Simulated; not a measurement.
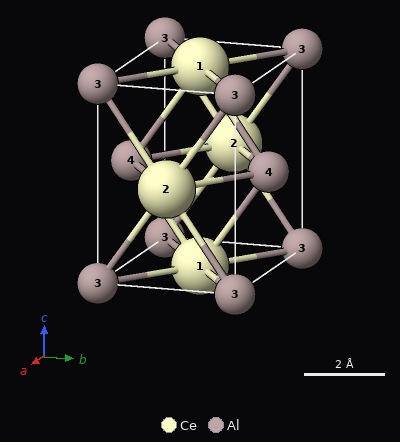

*The input geometry (ball-and-stick view of the cell of the calculation, seen slightly off an axis; atoms are numbered from 1 in the order of the input).*

Near neighbours in the crystal (not all of them lie inside the picture): Ce has 8 Al at 3.18 Å; Al has 8 Ce at 3.18 Å.

## Run report: CeAl, single-point calculation

The run: single-point calculation of CeAl (Pm-3m, 4 atoms in the cell). Method and program: DFT, PBE, PAW with the program's default frozen-core files, scalar-relativistic, no spin polarisation.

The structure derives from a Materials Project entry. It belongs to a series of runs on one base structure; here: no spin polarisation, PAW files. Figures and captions count atoms from 1; the log counts them from 0 in places.

Input file
```yaml
crystal:
  lattice:
    - [0.0, 3.673359, 3.673359]
    - [3.673359, 0.0, 0.0]
    - [0.0, 3.673359, -3.673359]
  atoms:
    - { symbol: Ce, position: [0.5, 0.5, 0.0] }
    - { symbol: Ce, position: [0.0, 0.5, 0.5] }
    - { symbol: Al, position: [0.0, 0.0, 0.0] }
    - { symbol: Al, position: [0.5, 0.0, 0.5] }
kpoints:
  mp_grid: { grid: [6, 8, 6] }
scf:
  occupations: { method: fermi_dirac, width: 0.03 }
hamiltonian:
  xc: pbe
  pseudopotentials: { kind: paw }
output:
  forces: true
  stress: true
  eigenvalues: true
```

Machine: 2 threads of Arm Neoverse V2, 24 GiB of memory available, shared host.

Launched with:
```bash
dft run input.yaml --threads 2 --pin off --max-ram 6144MiB --backend cpu --events-out ev --progress --plain --runs-dir out
```

Output
```
band count auto-derived: 34 (N_el = 30.0; filled up to band 15; 19 by the electrons, moments and atoms)
Engine: dft, aarch64-unknown-linux-gnu
Pseudopotentials: kind: paw
Pseudopotential: Ce, paw, valence charge 12, recommended cutoff 420 eV (normal), Ce.paw
Pseudopotential: Al, paw, valence charge 3, recommended cutoff 420 eV (normal), Al.paw
Functional definition: PBE
  parameter kappa = 0.804
  parameter beta = 0.06672455060314922
  exchange = pbe_x(kappa = kappa, mu = beta*pi^2/3)
  correlation = pbe_c(beta = beta)
Crystal: 4 atoms, lattice volume = 99.133 Å³
Basis set: ecut = 420 eV, 1941 PW (Γ), exchange–correlation on 72×50×72 points (8 copies of the dense FFT grid, shifted against one another)
Bands: 34, of which v1, the nominal top of the filled ones, is band 15 counted from 1 (14 counted from 0)
Symmetry: 32 space group operations
Space group: Pm-3m (ITA 221), of the structure as read, at distance tolerance 4.6e-5 Å
k-points: 50 of 288
Non-local potential: Ce, projectors of the file, l = 0: 3, l = 1: 2, l = 2: 2, l = 3: 3
Non-local potential: Al, projectors of the file, l = 0: 2, l = 1: 2, l = 2: 1
PAW form: soft (Blöchl's): semilocal exchange-correlation on the pseudo side does not see the compensation charge
PAW one-centre angular grid: Ce, 590 points (default); XC on 64 Gauss nodes
PAW one-centre angular grid: Al, 110 points (default); XC on 64 Gauss nodes
Initial density: superposition of atomic densities (neutral atoms: chi_scale 0, normalization atom), corrected by the library's trained network
Initial wavefunctions: pseudopotential atomic-orbital guess
Functional: x = pbe(κ = 0.804, μ = 0.2195149727645171), c = pbe(β = 0.06672455060314922)
SCF iter   1: F=—  HF=-14227.120346 eV  |F-HF|=—  |Δ(HF+E_count)|=         —  Δρ=4.65e-3  dr2=1.51e-2  ethr=1.77e-3  ⟨swp⟩=7.1  Hψ=7924  notcnv=0  defer=2
preconditioner: auto → Kerker (q_TF=auto, 2.236 Å⁻¹)  [metal: Δε(μ)=0.002 eV  Ē_g=10.178 eV  σ=0.030 eV  W_gap=0.02  n_scr=18 (ndim 8)  ℏωp=19.0 eV  f_vac=0.003  D(μ)=13.40/eV (n_scr^D=188)]
SCF iter   2: F=—  HF=-14227.118986 eV  |F-HF|=—  |Δ(HF+E_count)|=   1.36e-3  Δρ=2.06e-3  dr2=3.46e-3  ethr=5.02e-5  ⟨swp⟩=2.0  Hψ=3305  notcnv=0  defer=52
SCF iter   3: F=—  HF=-14227.118795 eV  |F-HF|=—  |Δ(HF+E_count)|=   1.91e-4  Δρ=3.28e-4  dr2=1.51e-4  ethr=1.15e-5  ⟨swp⟩=2.5  Hψ=2863  notcnv=0  defer=52
SCF iter   4: F=—  HF=-14227.118791 eV  |F-HF|=—  |Δ(HF+E_count)|=   3.86e-6  Δρ=2.45e-4  dr2=3.55e-5  ethr=5.02e-7  ⟨swp⟩=2.3  Hψ=2120  notcnv=0  defer=52
SCF iter   5: F=—  HF=-14227.118884 eV  |F-HF|=—  |Δ(HF+E_count)|=   9.30e-5  Δρ=7.31e-5  dr2=3.86e-6  ethr=1.18e-7  ⟨swp⟩=2.2  Hψ=2289  notcnv=0  defer=52
SCF iter   6: F=—  HF=-14227.118883 eV  |F-HF|=—  |Δ(HF+E_count)|=   6.39e-7  Δρ=1.27e-5  dr2=1.24e-7  ethr=1.29e-8  ⟨swp⟩=1.1  Hψ=1675  notcnv=0  defer=52
SCF iter   7: F=-14227.118884 eV  HF=-14227.118884 eV  |F-HF|=2.15e-10  |Δ(HF+E_count)|=   3.80e-8  Δρ=2.38e-6  dr2=3.18e-9  ethr=3.33e-10  ⟨swp⟩=7.4  Hψ=5150  notcnv=0
SCF 1 converged in 7 iterations: F = -14227.118884 eV  dr2 = 3.18e-9
  greatest PAW one-centre occupation: 0.979 electrons in one spin orbital (limit 2), on the Ce atom at site 1 (counted from 0), in its partial waves of l = 0
SCF converged after 7 iterations
Free energy (F): -14227.118884 eV
Harris-Foulkes:  -14227.118884 eV  (|F-HF|=2.15e-10)
Internal energy: -14227.076551 eV  (E = F + TS)
E sigma→0 (E₀):  -14227.097717 eV
Entropy (-TS):   -0.042333 eV (-10.583 meV/atom)
Fermi energy:    11.148908 eV
--- Per-component energies (eV) ---
  E_band       = -46.599293
  E_kinetic    = 785.325350
  E_local      = -929.452992  (includes V_loc(G=0)·N_el)
  E_nonlocal   = -62.608062
  E_hartree    = 323.795908
  E_xc         = -524.900456
  E_vxc        = -552.038873  (∫ρ·V_xc dr)
  E_paw        = -11891.189879  (= ΣΔE_a)
  E_vpaw       = 64.584721  (= ΣTr[D̂ρ^β])
  E_aug_tail   = -0.000003  (compensation charges beyond the density's cutoff)
  E_ewald      = -1928.046415
  E_smearing   = -0.042333  (= −TS)
  E_closure    = 0.000000  (closes the sum)
  Σ components = -14227.118884   (vs F -14227.118884, Δ=0.00e0)
--- Forces (eV/Å), atoms counted from 1 ---
  atom   1  Ce    -0.00000000     0.00000000     0.00000000
  atom   2  Ce    -0.00000000    -0.00000000     0.00000000
  atom   3  Al    -0.00000000    -0.00000000    -0.00000000
  atom   4  Al    -0.00000000     0.00000000    -0.00000000
  max |Σ_I F_I| component: 1.68e-30 eV/Å
--- Stress (GPa, compression-positive) ---
       -0.067352       0.000000       0.000000
        0.000000      -0.156168       0.000000
        0.000000      -0.000000      -0.156168
  P = ⅓ Tr σ = -0.1266 GPa (-1.266 kbar)
--- Band table (eV; the first three rows and the last of 50) ---
  k-point 0: bands = ["-23.5845", "-23.4523", "-6.7479", "-6.7479", "-6.0617", "-6.0617", "-6.0606", "-5.8954", "4.1822", "5.9813", "9.9914", "9.9920", "10.4529", "10.4529", "10.7119", "11.2790", "11.3015", "11.3015", "11.3023", "11.4151", "11.4151", "11.4292", "11.4299", "11.4299", "11.6117", "11.6803", "11.6845", "12.0293", "12.0293", "13.0039", "13.0039", "15.1688", "15.1688", "15.1689"]
  k-point 1: bands = ["-23.5756", "-23.4611", "-6.7169", "-6.7053", "-6.1255", "-6.1115", "-6.0493", "-5.9062", "4.4098", "6.1001", "9.7413", "10.0752", "10.0956", "10.4826", "11.1247", "11.2262", "11.2894", "11.2944", "11.3094", "11.3989", "11.4224", "11.4252", "11.4367", "11.4390", "11.5987", "11.6445", "11.6528", "11.9674", "12.1367", "12.9275", "13.1428", "13.8205", "14.1194", "15.0508"]
  k-point 2: bands = ["-23.5512", "-23.4851", "-6.6225", "-6.5868", "-6.2844", "-6.2445", "-6.0186", "-5.9360", "5.0174", "6.2046", "9.1747", "10.0643", "10.3402", "10.5432", "11.0688", "11.2682", "11.2692", "11.3186", "11.3287", "11.3483", "11.4217", "11.4327", "11.4609", "11.4927", "11.5633", "11.5717", "11.5809", "11.8020", "12.2727", "12.7120", "12.8567", "13.3789", "13.5126", "14.5883"]
  k-point 49: bands = ["-23.4523", "-23.4523", "-6.7479", "-6.7479", "-6.7467", "-6.7467", "-5.8966", "-5.8966", "5.9815", "5.9815", "10.4523", "10.4523", "10.4526", "10.4526", "10.7113", "10.7113", "11.2790", "11.2790", "11.4159", "11.4159", "11.4163", "11.4163", "11.6807", "11.6807", "11.6840", "11.6840", "12.0287", "12.0287", "12.0289", "12.0289", "13.0036", "13.0036", "13.0041", "13.0041"]
```

Key numbers

| quantity | value |
| --- | --- |
| outcome | converged |
| space group (tolerance 0.01 Å) | Pm-3m (221) |
| electrons treated | 30 |
| free energy | −14227.1189 eV |
| Fermi energy | 11.149 eV |
| pressure | −0.13 GPa |
| largest force (length of the vector) | under 0.001 eV/Å |
| wall time | 4.1 s (CPU time 7.9 s) |
| peak memory | 0.43 GiB |

The f shell of Ce is treated without spin polarisation, U or localised f states, so volume, moduli and energies can differ much from those of the real material.
